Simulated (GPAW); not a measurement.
# Fe2O3 (Hematite): which magnetic order is lowest

Aim: find out whether Fe2O3 (Hematite) carries moments, and which collinear order costs least.

Main program and level: GPAW 26.7.0; PBE with U = 4.5 eV on Fe d; plane waves with GPAW's PAW setups, scalar-relativistic.

## (1) Starting point

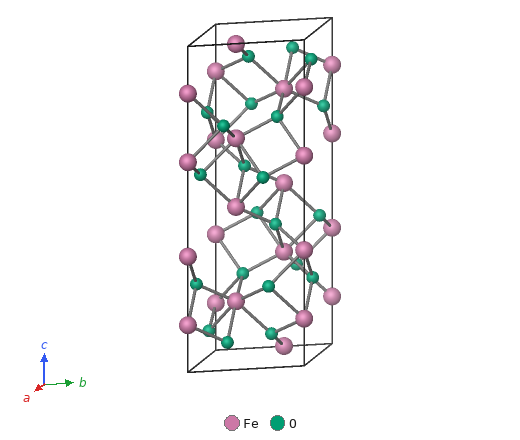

The cell as given, slightly off an axis (iron pink, oxygen teal). This picture shows the conventional cell, with its axes. Some periodic images of atoms are drawn too.

## (2) Start 1: ferro ++++

Parallel moments need no larger cell; this start tests for a ferromagnetic state only. A Hubbard term is added for the open shell, at a value in common use.

File order1.py:

```python
import json
import numpy as np
from ase import Atoms
from ase.parallel import paropen, parprint
from gpaw import GPAW

atoms = Atoms(['Fe', 'Fe', 'Fe', 'Fe', 'O', 'O', 'O', 'O', 'O', 'O'],
    cell=[[2.519, 1.45434533, 4.59066667],
         [-2.519, 1.45434533, 4.59066667],
         [0.0, -2.90869066, 4.59066667]],
    scaled_positions=[[0.3553, 0.3553, 0.3553],
         [0.1447, 0.1447, 0.1447],
         [0.6447, 0.6447, 0.6447],
         [0.8553, 0.8553, 0.8553],
         [0.5559, 0.9441, 0.25],
         [0.25, 0.5559, 0.9441],
         [0.9441, 0.25, 0.5559],
         [0.4441, 0.0559, 0.75],
         [0.75, 0.4441, 0.0559],
         [0.0559, 0.75, 0.4441]],
    pbc=True,
    magmoms=[4.0, 4.0, 4.0, 4.0, 0.0, 0.0, 0.0, 0.0, 0.0, 0.0])
atoms.calc = GPAW(mode={'name': 'pw', 'ecut': 700},
    xc='PBE',
    kpts={'size': (6, 6, 6), 'gamma': True},
    occupations={'name': 'fermi-dirac', 'width': 0.1},
    convergence={'density': 1e-05, 'energy': 1e-05},
    maxiter=200,
    setups={'Fe': ':d,4.5'},
    symmetry={'tolerance': 1e-4},
    txt='order1.txt')
e = atoms.get_potential_energy(force_consistent=True)
res = {'free_energy': e, 'energy_sigma0': atoms.get_potential_energy(), 'fermi_energy': atoms.calc.get_fermi_level()}
res['moments'] = atoms.get_magnetic_moments().tolist()
res['total'] = atoms.get_magnetic_moment()
parprint('site moments (muB):', np.round(res['moments'], 3))
parprint(f"total moment: {res['total']:.3f} muB")
parprint(f'free energy: {e:.6f} eV')
atoms.calc.write('order1.gpw')
with paropen('results.json', 'w') as f:
    json.dump(res, f)
```

The run is started by

```
> OMP_NUM_THREADS=1 mpirun -n 4 gpaw python order1.py > order1.log
```

Numbers of over 12 decimals in the logs are rounded to 6 here.

The log of the run:

```text
site moments (muB): [4.276 4.276 4.276 4.276 0.268 0.268 0.268 0.268 0.268 0.268]
total moment: 20.000 muB
free energy: -74.705124 eV

--- order1.txt ---
Input parameters:
  mode=PW(ecut=700),
  convergence={'density': 1e-05, 'energy': 1e-05},
  kpts=MonkhorstPack(size=(6, 6, 6), gamma=True),
  maxiter=200,
  occupations=Occupations(name='fermi-dirac', width=0.1),
  setups={'Fe': ':d,4.5'},
  symmetry=Symmetry(tolerance=0.0001),
  xc=XC(name='PBE')

Diagonalizing LCAO Hamiltonian
Converting LCAO to pw mode

            Fe

          O Fe
                O
         O
               O
        O
            FeO

            Fe

Atoms  # Å, Bohr magnetons
|   | symbol |         x |         y |         z |    initial magnetic moments |
|---|--------|-----------|-----------|-----------|-----------------------------|
| 0 |     Fe |  0.000000 |  0.000000 |  4.893192 | ( 0.0000,  0.0000,  4.0000) |
| 1 |     Fe |  0.000000 |  0.000000 |  1.992808 | ( 0.0000,  0.0000,  4.0000) |
| 2 |     Fe | -0.000000 | -0.000000 |  8.878808 | ( 0.0000,  0.0000,  4.0000) |
| 3 |     Fe | -0.000000 | -0.000000 | 11.779192 | ( 0.0000,  0.0000,  4.0000) |
| 4 |      O | -0.977876 |  1.454345 |  8.033667 | ( 0.0000,  0.0000,  0.0000) |
| 5 |      O | -0.770562 | -1.574038 |  8.033667 | ( 0.0000,  0.0000,  0.0000) |
| 6 |      O |  1.748438 |  0.119693 |  8.033667 | ( 0.0000,  0.0000,  0.0000) |
| 7 |      O |  0.977876 | -1.454345 |  5.738333 | ( 0.0000,  0.0000,  0.0000) |
| 8 |      O |  0.770562 |  1.574038 |  5.738333 | ( 0.0000,  0.0000,  0.0000) |
| 9 |      O | -1.748438 | -0.119693 |  5.738333 | ( 0.0000,  0.0000,  0.0000) |

Unit cell  # Å
| periodic |         x |         y |        z |  lengths |    angles |
|----------|-----------|-----------|----------|----------|-----------|
|      yes |  2.519000 |  1.454345 | 4.590667 | 5.434584 | 55.228050 |
|      yes | -2.519000 |  1.454345 | 4.590667 | 5.434584 | 55.228050 |
|      yes |  0.000000 | -2.908691 | 4.590667 | 5.434584 | 55.228050 |

Number of symmetries: 6

BZ-sampling:
  Number of BZ points: 216
  Number of IBZ points: 40

  Monkhorst-Pack size: [6, 6, 6]
  Monkhorst-Pack shift: [0.083333, 0.083333, 0.083333]

K-points  # in reciprocal-cell coordinates
|     |                                coordinates |     weight |
|-----|--------------------------------------------|------------|
|   0 | (  0.00000000,   0.00000000,   0.00000000) | 0.00462963 |
|   1 | (  0.16666667,   0.00000000,  -0.16666667) | 0.02777778 |
|   2 | (  0.16666667,   0.00000000,   0.00000000) | 0.02777778 |
|   3 | (  0.16666667,   0.16666667,  -0.16666667) | 0.02777778 |
|   4 | (  0.16666667,   0.16666667,   0.00000000) | 0.02777778 |
|   5 | (  0.16666667,   0.16666667,   0.16666667) | 0.00925926 |
|   6 | (  0.33333333,  -0.16666667,  -0.33333333) | 0.02777778 |
|   7 | (  0.33333333,  -0.16666667,  -0.16666667) | 0.02777778 |
|   8 | (  0.33333333,  -0.16666667,   0.00000000) | 0.02777778 |
|   9 | (  0.33333333,  -0.16666667,   0.16666667) | 0.02777778 |
| ... |                                            |            |
|  39 | (  0.50000000,   0.50000000,   0.50000000) | 0.00462963 |

Plane wave coefficients: 4274
Cutoff: 700.0 eV

Spin-components: 2 (collinear spins)
Bands:           55
Projectors:      54
Spin-degeneracy: 1
Datatype:        complex128

Parallelization:
  kpt:    4
  domain: 1
  band:   1

Density:
  Valence electrons: 68.0
  Components: 2
  Grid points: [35 35 35]
  Charge: 0.0  # |e|

Potential:
  Grid points: [35 35 35]

species:
  Fe:
    name:    Iron
    Z:       26.0
    valence: 8
    core:    18
    charge:  0.0  # [|e|]
    Hubbard: {U: 4.5,  # eV
              l: 2,
              scale: True}
    compensation charges:
      type: gauss
      rc: 0.33  # [Å]
      lmax: 2
    cutoffs:
      filter: 2.06  # [Å]
      core: 2.67  # [Å]
    projectors
    | kind |    occ | energy [eV] | rcut [Å] |
    |------|--------|-------------|----------|
    |   4s |  2.000 |      -5.291 |    1.164 |
    |   4p |  0.000 |      -1.326 |    1.058 |
    |   3d |  6.000 |      -7.505 |    1.058 |
    |    s |        |      21.920 |    1.164 |
    |    p |        |      25.885 |    1.058 |
    |    d |        |      19.706 |    1.058 |

    Using partial waves for Fe as LCAO basis

  O:
    name:    Oxygen
    Z:       8.0
    valence: 6
    core:    2
    charge:  0.0  # [|e|]
    compensation charges:
      type: gauss
      rc: 0.21  # [Å]
      lmax: 2
    cutoffs:
      filter: 1.17  # [Å]
      core: 0.83  # [Å]
    projectors
    | kind |    occ | energy [eV] | rcut [Å] |
    |------|--------|-------------|----------|
    |   2s |  2.000 |     -23.961 |    0.688 |
    |   2p |  4.000 |      -9.029 |    0.598 |
    |    s |        |       3.251 |    0.688 |
    |    p |        |      18.182 |    0.598 |
    |    d |        |       0.000 |    0.619 |

    Using partial waves for O as LCAO basis

Reference energy: -150722.932207  # eV

eigensolver:
  PPCG
  Converge bands: occupied
  niter=2

density mixing:
  MSR1-Mixer
  Pratt-step length: 0.05
  Maximum mixing coefficient: 0.75
  Old densities: 10
  SVD Regularization: 0.005
  Good broyden scale: 1.0
  Trust region scale: 1.0
  Backstep threshold: 4.0
  History deletion threshold: 6.0
  Fourier metric: weight=20.0, sigma=0.015

occupation numbers:
  Fermi-Dirac:
    width: 0.1000  # eV

poisson solver:
  ecut: 5600.0  # eV

xc functional:
  name: PBE with 2 nearest neighbor stencil

convergence criteria:
- Maximum integral of absolute [dens]ity change: 1e-05 electrons / valence electron
- Maximum [total energy] change in last 3 cyles: 1e-05 eV / valence electron
- Maximum integral of absolute [eigenst]ate change: 4e-08 eV^2 / valence electron
maximum number of iterations: 200

SCF iterations
|iter     |      energy | eigst |  dens |  magmom |
|---------|-------------|-------|-------|---------|
|iter:   1|       0s |  -84.532730 | +0.14 |       | +16.0101|
|iter:   2|      13s |  -81.027347 | -1.16 | -0.63 | +16.2096|
|iter:   3|      27s |  -74.374871 | -0.14 | -0.67 | +18.2282|
|iter:   4|      42s |  -74.563480 | -1.56 | -1.13 | +18.9551|
|iter:   5|      56s |  -74.687821 | -2.03 | -1.37 | +19.8064|
|iter:   6|      69s |  -74.702237 | -3.06 | -1.92 | +20.0153|
|iter:   7|      83s |  -74.704909 | -3.53 | -2.38 | +19.9982|
|iter:   8|      97s |  -74.704944 | -4.78 | -3.11 | +20.0007|
|iter:   9|     110s |  -74.704950c| -5.59 | -3.64 | +20.0002|
|iter:  10|     124s |  -74.704948c| -6.22 | -3.80 | +19.9997|
|iter:  11|     138s |  -74.704949c| -7.03 | -4.33 | +19.9996|
|iter:  12|     148s |  -74.704949c| -7.67c| -5.07c| +19.9996|

Converged in 12 steps
Energy contributions relative to reference atoms: (reference = -150722.932207)

Energy contributions:
  Kinetic:         118.574732
  Coulomb:        -103.665957
  Zero:              1.466072
  External:          0.000000
  Xc:              -91.079619
  Entropy:          -0.000351
  Spinorbit:         0.000000
  ----------------------------
  Free energy:     -74.705124
  Extrapolated:    -74.704949

dipole moment: (0.000000, -0.000000, -0.000262)  # |e|*Ang

Total magnetic moment: (0.000000, 0.000000, 19.999614)

Local magnetic moments
|        x |        y |        z |
|----------|----------|----------|
| 0.000000 | 0.000000 | 4.276304 |  # Fe   0
| 0.000000 | 0.000000 | 4.276298 |  # Fe   1
| 0.000000 | 0.000000 | 4.276304 |  # Fe   2
| 0.000000 | 0.000000 | 4.276298 |  # Fe   3
| 0.000000 | 0.000000 | 0.267987 |  # O    4
| 0.000000 | 0.000000 | 0.267987 |  # O    5
| 0.000000 | 0.000000 | 0.267987 |  # O    6
| 0.000000 | 0.000000 | 0.267987 |  # O    7
| 0.000000 | 0.000000 | 0.267987 |  # O    8
| 0.000000 | 0.000000 | 0.267987 |  # O    9

Fermi level: 7.265
Eigenvalues  # (at kpt = [0.000, 0.000, 0.000])
| band index |      eig [eV] | occ [0-1] |      eig [eV] | occ [0-1] |
|------------|---------------|-----------|---------------|-----------|
|          0 |       -12.638 |     1.000 |       -12.016 |     1.000 |
|        ... |               |           |               |           |
|         26 |         1.384 |     1.000 |         8.396 |     0.000 |
|         27 |         1.501 |     1.000 |         8.732 |     0.000 |
|         28 |         1.974 |     1.000 |         8.735 |     0.000 |
|         29 |         1.974 |     1.000 |         8.890 |     0.000 |
|         30 |         2.583 |     1.000 |         8.891 |     0.000 |
|         31 |         3.135 |     1.000 |         8.980 |     0.000 |
|         32 |         3.234 |     1.000 |         9.477 |     0.000 |
|         33 |         3.633 |     1.000 |         9.478 |     0.000 |
|         34 |         3.633 |     1.000 |         9.546 |     0.000 |
|         35 |         5.454 |     1.000 |         9.691 |     0.000 |
|         36 |         5.454 |     1.000 |         9.788 |     0.000 |
|         37 |         5.522 |     1.000 |         9.790 |     0.000 |
|         38 |         5.625 |     1.000 |         9.894 |     0.000 |
|         39 |         5.625 |     1.000 |         9.897 |     0.000 |
|         40 |         6.015 |     1.000 |        10.623 |     0.000 |
|         41 |         6.015 |     1.000 |        10.624 |     0.000 |
|        ... |               |           |               |           |
|         54 |        19.328 |     0.000 |        20.645 |     0.000 |

Gap: 1.436 eV
Transition (v -> c):
  (s=0, k=0, n=43, [0.00, 0.00, 0.00]) -> (s=1, k=10, n=24, [0.33, 0.00, -0.33])
Direct/indirect transitions are different
Direct gap: 1.686 eV
Transition at: (s=0->1, k=10, n=43, [0.33, 0.00, -0.33])
```

Run time: 2.9 min. Hardware: 4 MPI ranks of Arm Neoverse V1, shared host; peak memory 1.4 GiB; 12 min of CPU time.

Spin moment in the augmentation sphere by atom:

```csv
atom,spin moment in the augmentation sphere (μB)
Fe1,4.28
Fe2,4.28
Fe3,4.28
Fe4,4.28
O5,0.27
O6,0.27
O7,0.27
O8,0.27
O9,0.27
O10,0.27
```

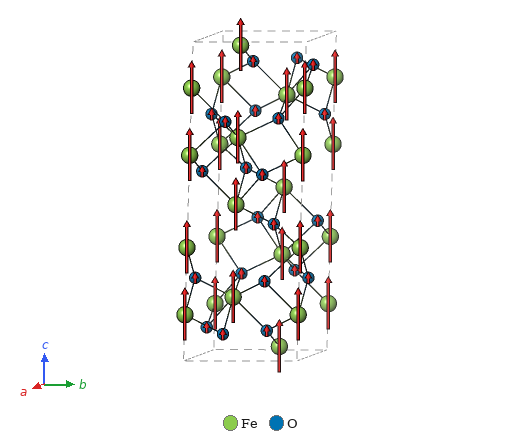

Spin moment in the augmentation sphere as arrows, the longest 4.28 μB. Up and down stand for the sign. Arrows give size and sign along the axis of quantisation, drawn up and down the page. Each arrow also spans its atom, so small moments look longer than they are. Some periodic images of atoms are drawn too.

Numbers from this step:

| Quantity | Value |
| --- | --- |
| magnetization | 20.00 μB |
| final state | ferromagnetic |

After 12 cycles the largest moment stands at 4.28 μB.

## (3) Start 2: antiferro ++--

Another pattern of signs weighs the neighbour shells otherwise.

order2.py is the script of step 2 with these lines changed:

```diff
@@ -21,3 +21,3 @@
     pbc=True,
-    magmoms=[4.0, 4.0, 4.0, 4.0, 0.0, 0.0, 0.0, 0.0, 0.0, 0.0])
+    magmoms=[4.0, 4.0, -4.0, -4.0, 0.0, 0.0, 0.0, 0.0, 0.0, 0.0])
 atoms.calc = GPAW(mode={'name': 'pw', 'ecut': 700},
@@ -30,3 +30,3 @@
     symmetry={'tolerance': 1e-4},
-    txt='order1.txt')
+    txt='order2.txt')
 e = atoms.get_potential_energy(force_consistent=True)
@@ -38,3 +38,3 @@
 parprint(f'free energy: {e:.6f} eV')
-atoms.calc.write('order1.gpw')
+atoms.calc.write('order2.gpw')
 with paropen('results.json', 'w') as f:
```

The run is started by

```
> OMP_NUM_THREADS=1 mpirun -n 4 gpaw python order2.py > order2.log
```

The log of the run:

```text
site moments (muB): [ 4.198  4.198 -4.198 -4.198 -0.051 -0.051 -0.051  0.051  0.051  0.051]
total moment: 0.000 muB
free energy: -75.356631 eV

--- order2.txt ---
Input parameters:
  mode=PW(ecut=700),
  convergence={'density': 1e-05, 'energy': 1e-05},
  kpts=MonkhorstPack(size=(6, 6, 6), gamma=True),
  maxiter=200,
  occupations=Occupations(name='fermi-dirac', width=0.1),
  setups={'Fe': ':d,4.5'},
  symmetry=Symmetry(tolerance=0.0001),
  xc=XC(name='PBE')

Diagonalizing LCAO Hamiltonian
Converting LCAO to pw mode

            Fe

          O Fe
                O
         O
               O
        O
            FeO

            Fe

Atoms  # Å, Bohr magnetons
|   | symbol |         x |         y |         z |    initial magnetic moments |
|---|--------|-----------|-----------|-----------|-----------------------------|
| 0 |     Fe |  0.000000 |  0.000000 |  4.893192 | ( 0.0000,  0.0000,  4.0000) |
| 1 |     Fe |  0.000000 |  0.000000 |  1.992808 | ( 0.0000,  0.0000,  4.0000) |
| 2 |     Fe | -0.000000 | -0.000000 |  8.878808 | ( 0.0000,  0.0000, -4.0000) |
| 3 |     Fe | -0.000000 | -0.000000 | 11.779192 | ( 0.0000,  0.0000, -4.0000) |
| 4 |      O | -0.977876 |  1.454345 |  8.033667 | ( 0.0000,  0.0000,  0.0000) |
| 5 |      O | -0.770562 | -1.574038 |  8.033667 | ( 0.0000,  0.0000,  0.0000) |
| 6 |      O |  1.748438 |  0.119693 |  8.033667 | ( 0.0000,  0.0000,  0.0000) |
| 7 |      O |  0.977876 | -1.454345 |  5.738333 | ( 0.0000,  0.0000,  0.0000) |
| 8 |      O |  0.770562 |  1.574038 |  5.738333 | ( 0.0000,  0.0000,  0.0000) |
| 9 |      O | -1.748438 | -0.119693 |  5.738333 | ( 0.0000,  0.0000,  0.0000) |

Unit cell  # Å
| periodic |         x |         y |        z |  lengths |    angles |
|----------|-----------|-----------|----------|----------|-----------|
|      yes |  2.519000 |  1.454345 | 4.590667 | 5.434584 | 55.228050 |
|      yes | -2.519000 |  1.454345 | 4.590667 | 5.434584 | 55.228050 |
|      yes |  0.000000 | -2.908691 | 4.590667 | 5.434584 | 55.228050 |

Number of symmetries: 3

BZ-sampling:
  Number of BZ points: 216
  Number of IBZ points: 40

  Monkhorst-Pack size: [6, 6, 6]
  Monkhorst-Pack shift: [0.083333, 0.083333, 0.083333]

Plane wave coefficients: 4274
Cutoff: 700.0 eV

Spin-components: 2 (collinear spins)
Bands:           45
Projectors:      54
Spin-degeneracy: 1
Datatype:        complex128

Parallelization:
  kpt:    4
  domain: 1
  band:   1

Density:
  Valence electrons: 68.0
  Components: 2
  Grid points: [35 35 35]
  Charge: 0.0  # |e|

Potential:
  Grid points: [35 35 35]

[... setups left out ...]
Reference energy: -150722.932207  # eV

eigensolver:
  PPCG
  Converge bands: occupied
  niter=2

density mixing:
  MSR1-Mixer
  Pratt-step length: 0.05
  Maximum mixing coefficient: 0.75
  Old densities: 10
  SVD Regularization: 0.005
  Good broyden scale: 1.0
  Trust region scale: 1.0
  Backstep threshold: 4.0
  History deletion threshold: 6.0
  Fourier metric: weight=20.0, sigma=0.015

occupation numbers:
  Fermi-Dirac:
    width: 0.1000  # eV

poisson solver:
  ecut: 5600.0  # eV

xc functional:
  name: PBE with 2 nearest neighbor stencil

convergence criteria:
- Maximum integral of absolute [dens]ity change: 1e-05 electrons / valence electron
- Maximum [total energy] change in last 3 cyles: 1e-05 eV / valence electron
- Maximum integral of absolute [eigenst]ate change: 4e-08 eV^2 / valence electron
maximum number of iterations: 200

SCF iterations
|iter     |      energy | eigst |  dens |  magmom |
|---------|-------------|-------|-------|---------|
|iter:   1|       0s |  -84.899097 | +0.13 |       |  -0.0000|
|iter:   2|      11s |  -81.466334 | -1.06 | -0.64 |  -0.0000|
|iter:   3|      22s |  -75.151197 | +0.01 | -0.69 |  +0.0000|
|iter:   4|      33s |  -75.247322 | -1.39 | -1.18 |  +0.0000|
|iter:   5|      44s |  -75.330627 | -1.88 | -1.37 |  -0.0000|
|iter:   6|      55s |  -75.354641 | -2.89 | -1.92 |  +0.0000|
|iter:   7|      66s |  -75.356320 | -3.78 | -2.64 |  -0.0000|
|iter:   8|      77s |  -75.356587 | -4.55 | -3.09 |  +0.0000|
|iter:   9|      89s |  -75.356614c| -5.25 | -3.68 |  -0.0000|
|iter:  10|     100s |  -75.356622c| -5.82 | -3.83 |  -0.0000|
|iter:  11|     111s |  -75.356623c| -6.45 | -4.22 |  +0.0000|
|iter:  12|     122s |  -75.356623c| -7.13 | -5.06c|  -0.0000|
|iter:  13|     132s |  -75.356623c| -7.60c| -5.48c|  +0.0000|

Converged in 13 steps
Energy contributions relative to reference atoms: (reference = -150722.932207)

Energy contributions:
  Kinetic:         113.936309
  Coulomb:        -101.497279
  Zero:              1.471083
  External:          0.000000
  Xc:              -89.266727
  Entropy:          -0.000017
  Spinorbit:         0.000000
  ----------------------------
  Free energy:     -75.356631
  Extrapolated:    -75.356623

dipole moment: (0.000000, -0.000000, -0.000262)  # |e|*Ang

Total magnetic moment: (0.000000, 0.000000, 0.000000)

Local magnetic moments
|        x |        y |         z |
|----------|----------|-----------|
| 0.000000 | 0.000000 |  4.198243 |  # Fe   0
| 0.000000 | 0.000000 |  4.198231 |  # Fe   1
| 0.000000 | 0.000000 | -4.198243 |  # Fe   2
| 0.000000 | 0.000000 | -4.198231 |  # Fe   3
| 0.000000 | 0.000000 | -0.050772 |  # O    4
| 0.000000 | 0.000000 | -0.050772 |  # O    5
| 0.000000 | 0.000000 | -0.050772 |  # O    6
| 0.000000 | 0.000000 |  0.050772 |  # O    7
| 0.000000 | 0.000000 |  0.050772 |  # O    8
| 0.000000 | 0.000000 |  0.050772 |  # O    9

Fermi level: 7.404
Eigenvalues  # (at kpt = [0.000, 0.000, 0.000])
| band index |      eig [eV] | occ [0-1] |      eig [eV] | occ [0-1] |
|------------|---------------|-----------|---------------|-----------|
|          0 |       -12.403 |     1.000 |       -12.403 |     1.000 |
|        ... |               |           |               |           |
|         26 |         3.836 |     1.000 |         3.836 |     1.000 |
|         27 |         4.417 |     1.000 |         4.417 |     1.000 |
|         28 |         4.417 |     1.000 |         4.417 |     1.000 |
|         29 |         5.494 |     1.000 |         5.494 |     1.000 |
|         30 |         5.744 |     1.000 |         5.744 |     1.000 |
|         31 |         5.744 |     1.000 |         5.744 |     1.000 |
|         32 |         5.957 |     1.000 |         5.957 |     1.000 |
|         33 |         5.957 |     1.000 |         5.957 |     1.000 |
|         34 |         8.620 |     0.000 |         8.620 |     0.000 |
|         35 |         9.037 |     0.000 |         9.037 |     0.000 |
|         36 |         9.038 |     0.000 |         9.038 |     0.000 |
|         37 |         9.289 |     0.000 |         9.289 |     0.000 |
|         38 |         9.292 |     0.000 |         9.292 |     0.000 |
|         39 |         9.564 |     0.000 |         9.564 |     0.000 |
|         40 |         9.947 |     0.000 |         9.947 |     0.000 |
|         41 |         9.949 |     0.000 |         9.949 |     0.000 |
|        ... |               |           |               |           |
|         44 |        11.271 |     0.000 |        11.271 |     0.000 |

Gap: 2.253 eV
Transition (v -> c):
  (s=1, k=22, n=33, [0.33, 0.33, 0.33]) -> (s=1, k=36, n=34, [0.50, 0.50, 0.00])
Direct/indirect transitions are different
Direct gap: 2.362 eV
Transition at: (s=1, k=5, n=33, [0.17, 0.17, 0.17])
```

Run time: 2.6 min. Hardware: 4 MPI ranks; peak memory 1.4 GiB.

Spin moment in the augmentation sphere by atom:

```csv
atom,spin moment in the augmentation sphere (μB)
Fe1,4.20
Fe2,4.20
Fe3,-4.20
Fe4,-4.20
O5,-0.05
O6,-0.05
O7,-0.05
O8,0.05
O9,0.05
O10,0.05
```

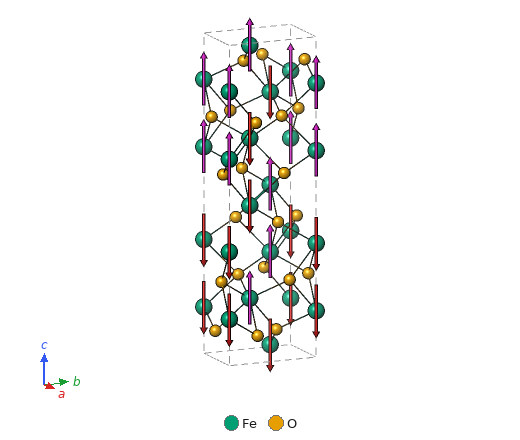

Spin moment in the augmentation sphere as arrows, the longest 4.20 μB. Up and down stand for the sign. Arrows give size and sign along the axis of quantisation, drawn up and down the page. The two directions have two colours. Some periodic images of atoms are drawn too.

Numbers from this step:

```yaml
magnetization: 0 μB
final_state: antiferromagnetic
```

It lies 163 meV a seeded atom under the first start, and its largest moment is 4.20 μB against 4.28 μB.

(Part 1 of 2 ends here.)

[Logs and program files are shortened in this print: banners, set-up blocks, solver, clock and traceback lines can be left out without a mark of their own.]

[Logs are printed without paths, hosts, clocks, repeated set-up lines and the standing remarks that a program may print on its own settings, such as how far it seeks lower states.]

[Hosts, paths, dates, database ids (printed as entryN), source tags and the programs' standing remarks are cut or masked in the printed files.]

[Where a cell is said to come from a database of computed structures, the database is the Materials Project.]
